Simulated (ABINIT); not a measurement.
# CsI (Pm-3m): G0W0 in ABINIT against the screening cutoff in the self-energy, part 2 of 2

Wanted: the cheapest screening cutoff in the self-energy that holds the gap of CsI (Pm-3m).

ABINIT 10.8.3; PBE and many-body steps on it, plane waves. Known limits of the many-body steps: not at the basis limit; no spin-orbit coupling.

So far. Step 2 (Screening, 4×4×4 mesh, 445 bands, screening to 217.7 eV): Local fields lower ε∞ by 18 %. Step 5 (2.8 Ha): The gap on the mesh goes from 3.88 eV to 5.57 eV, a correction of +1.69 eV.

## 6. 4 Ha

Level of this step: G0W0 on PBE, plane waves, norm-conserving pseudopotentials (ABINIT).

Input file run.abi:

```
acell 3*1.0 Angstrom
rprim 
  4.566700000000 0.000000000000 0.000000000000
  0.000000000000 4.566700000000 0.000000000000
  0.000000000000 0.000000000000 4.566700000000
ntypat 2
znucl 55 53
natom 2
typat 1 2
xred 
  0.000000000000 0.000000000000 0.000000000000
  0.500000000000 0.500000000000 0.500000000000
pp_dirpath "pseudos"
pseudos "Cs.upf, I.upf"
ecut 31
ngkpt 4 4 4
nshiftk 1
shiftk 0 0 0
kptopt 1
chksymbreak 0
istwfk *1
occopt 1
irdwfk 1
optdriver 4
nband 445
gwcalctyp 0
ecutsigx 31
symsigma 1
nkptgw 2
kptgw 
  0.5000000000 0.5000000000 0.0000000000
  0.0000000000 0.0000000000 0.0000000000
bdgw 
  6 10
  6 11
ecuteps 4
irdscr 1
ppmodel 1
indata_prefix "in"
outdata_prefix "out"
tmpdata_prefix "tmp"
```

On the command line:

```bash
> OMP_NUM_THREADS=1 mpirun -n 4 abinit run.abi > log
```

Output:

```text
.Version 10.8.3 of ABINIT. v10.8.2 released Aug 2026.

 Symmetries : space group Pm -3 m (#221); Bravais cP (primitive cubic)
[... echo of the input left out ...]
== DATASET  1 ==================================================================
-   mpi_nproc: 4, omp_nthreads: 1 (-1 if OMP is not activated)

--- !DatasetInfo
iteration_state: {dtset: 1, }
dimensions: {natom: 2, nkpt: 10, mband: 445, nsppol: 1, nspinor: 1, nspden: 1, mpw: 5400, }
cutoff_energies: {ecut:  31.0, pawecutdg:  -1.0, }
[...]
Band     E0 <VxcDFT>   SigX SigC(E0)      Z dSigC/dE  Sig(E)    E-E0       E
[...]
10   5.570  -6.929  -3.251  -3.136   0.840  -0.191  -6.473   0.455   6.026
       11   5.570  -6.929  -3.251  -3.136   0.840  -0.191  -6.473   0.455   6.026

== END DATASET(S) ==============================================================
================================================================================

 -outvars: echo values of variables after computation  --------
           etotal      0.0000000000E+00
            nband         445
             nkpt          10
          spgroup         221
 [... the other variables as echoed above ...]

 Calculation completed.
```

It took 46 s on 4 MPI ranks of Intel Xeon Platinum 8488C (Sapphire Rapids), shared host; peak memory 2.8 GiB; 3.1 min of CPU time.

Numbers from this step:

* G0W0 gap on the points computed: 5.662 eV
* starting gap on the mesh: 3.883 eV
* k of the valence top: 0.5, 0.5, 0
* k of the conduction bottom: 0, 0, 0
* least direct G0W0 gap on the computed points: 5.758 eV

Against the run before, the gap moves by +0.091 eV.

## 7. 6 Ha

Changes to run.abi since step 6:

```diff
@@ -35,3 +35,3 @@
   6 11
-ecuteps 4
+ecuteps 6
 irdscr 1
```

Output:

```text
.Version 10.8.3 of ABINIT. v10.8.2 released Aug 2026.

 Symmetries : space group Pm -3 m (#221); Bravais cP (primitive cubic)
[... echo of the input left out ...]
== DATASET  1 ==================================================================
-   mpi_nproc: 4, omp_nthreads: 1 (-1 if OMP is not activated)

--- !DatasetInfo
iteration_state: {dtset: 1, }
dimensions: {natom: 2, nkpt: 10, mband: 445, nsppol: 1, nspinor: 1, nspden: 1, mpw: 5400, }
cutoff_energies: {ecut:  31.0, pawecutdg:  -1.0, }
[...]
Band     E0 <VxcDFT>   SigX SigC(E0)      Z dSigC/dE  Sig(E)    E-E0       E
[...]
10   5.570  -6.929  -3.251  -3.145   0.839  -0.191  -6.481   0.448   6.018
       11   5.570  -6.929  -3.251  -3.145   0.839  -0.191  -6.481   0.448   6.018

== END DATASET(S) ==============================================================
================================================================================

 -outvars: echo values of variables after computation  --------
           etotal      0.0000000000E+00
            nband         445
             nkpt          10
          spgroup         221
 [... the other variables as echoed above ...]

 Calculation completed.
```

Run time: 2.3 min. Hardware: 4 MPI ranks; peak memory 3.5 GiB.

This step gave:

```yaml
g0w0_gap_on_the_points_computed: 5.707 eV
starting_gap_on_the_mesh: 3.883 eV
k_of_the_valence_top: 0.5, 0.5, 0
k_of_the_conduction_bottom: 0, 0, 0
least_direct_g0w0_gap_on_the_computed_points: 5.805 eV
```

Against the run before, the gap moves by +0.045 eV.

## 8. 8 Ha

Changes to run.abi since step 7:

```diff
@@ -35,3 +35,3 @@
   6 11
-ecuteps 6
+ecuteps 8
 irdscr 1
```

Output:

```text
.Version 10.8.3 of ABINIT. v10.8.2 released Aug 2026.

 Symmetries : space group Pm -3 m (#221); Bravais cP (primitive cubic)
[... echo of the input left out ...]
== DATASET  1 ==================================================================
-   mpi_nproc: 4, omp_nthreads: 1 (-1 if OMP is not activated)

--- !DatasetInfo
iteration_state: {dtset: 1, }
dimensions: {natom: 2, nkpt: 10, mband: 445, nsppol: 1, nspinor: 1, nspden: 1, mpw: 5400, }
cutoff_energies: {ecut:  31.0, pawecutdg:  -1.0, }
[...]
Band     E0 <VxcDFT>   SigX SigC(E0)      Z dSigC/dE  Sig(E)    E-E0       E
[...]
10   5.570  -6.929  -3.251  -3.147   0.839  -0.191  -6.483   0.446   6.016
       11   5.570  -6.929  -3.251  -3.147   0.839  -0.191  -6.483   0.446   6.016

== END DATASET(S) ==============================================================
================================================================================

 -outvars: echo values of variables after computation  --------
           etotal      0.0000000000E+00
            nband         445
             nkpt          10
          spgroup         221
 [... the other variables as echoed above ...]

 Calculation completed.
```

Run time: 5.7 min. Hardware: 4 MPI ranks; peak memory 5.3 GiB; 23 min of CPU time.

Numbers from this step:

```
G0W0 gap on the points computed              : 5.711 eV
starting gap on the mesh                     : 3.883 eV
k of the valence top                         : 0.5, 0.5, 0
k of the conduction bottom                   : 0, 0, 0
least direct G0W0 gap on the computed points : 5.810 eV
```

Against the run before, the gap moves by +0.004 eV.

## 9. Side by side

Times are wall times on 4 MPI ranks of Intel Xeon Platinum 8488C (Sapphire Rapids), shared host, good to a factor of about two. A run's time includes the screening step that it read.

| run | mesh | bands | screening cutoff (eV) | DFT gap (eV) | gap on the mesh (eV) | direct (eV) | ε∞ used | time |
| --- | --- | --- | --- | --- | --- | --- | --- | --- |
| 0.8 Ha | 4×4×4 | 445 | 21.8 | 3.883 | 5.305 | 5.415 | 3.12 | 5.5 min |
| 1.6 Ha | 4×4×4 | 445 | 43.5 | 3.883 | 5.445 | 5.544 | 3.12 | 5.6 min |
| 2.8 Ha | 4×4×4 | 445 | 76.2 | 3.883 | 5.571 | 5.667 | 3.12 | 5.8 min |
| 4 Ha | 4×4×4 | 445 | 108.8 | 3.883 | 5.662 | 5.758 | 3.12 | 6.2 min |
| 6 Ha | 4×4×4 | 445 | 163.3 | 3.883 | 5.707 | 5.805 | 3.12 | 7.7 min |
| 8 Ha | 4×4×4 | 445 | 217.7 | 3.883 | 5.711 | 5.810 | 3.12 | 11 min |

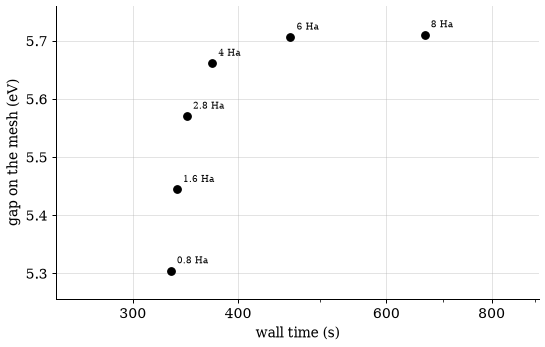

Result against wall time.

## 10. Results

| Quantity | Value |
| --- | --- |
| 0.8 Ha | 5.305 eV |
| 1.6 Ha | 5.445 eV |
| 2.8 Ha | 5.571 eV |
| 4 Ha | 5.662 eV |
| 6 Ha | 5.707 eV |
| 8 Ha | 5.711 eV |
| known limits | not at the basis limit; no spin-orbit coupling |

**Reading.** The setting moved: screening cutoff in the self-energy. From 0.8 Ha to 8 Ha the gap moves by +0.41 eV, for 2.0 times the time. It holds to 0.03 eV from 6 Ha on. Bands and screening cutoff are coupled, so a series along one setting does not show full convergence. Bands and cutoff are finite, so the gap is not at the basis limit. The miss can reach some tenths of an eV and take either sign; the mesh is an error of its own. In the G0W0 runs levels were corrected at 2 k points alone, so a gap called «on the mesh» is the least over those, and an edge elsewhere would be missed. The many-body steps are scalar-relativistic: spin-orbit coupling is not in them.

[Paths, hosts, dates, memory and timing lines, banners, echoed tables and standing remarks are left out of the program output.]

[Logs are printed without paths, hosts, clocks, repeated set-up lines and the standing remarks that a program may print on its own settings, such as how far it seeks lower states.]

[Runs of the session that timed out or met a known fault of the program may be left out.]

[Hosts, paths, dates, database ids (printed as entryN), source tags and the programs' standing remarks are cut or masked in the printed files.]

[G0W0 gaps are taken among the corrected bands and points alone; a level outside them can change the order at an edge.]

[Where the unnamed code stands beside ABINIT at settings called matched, ABINIT's density can come from a denser mesh and the files from another edition; pairs whose starting gaps differed by over 0.03 eV were left out, so agreement reads better than it is.]
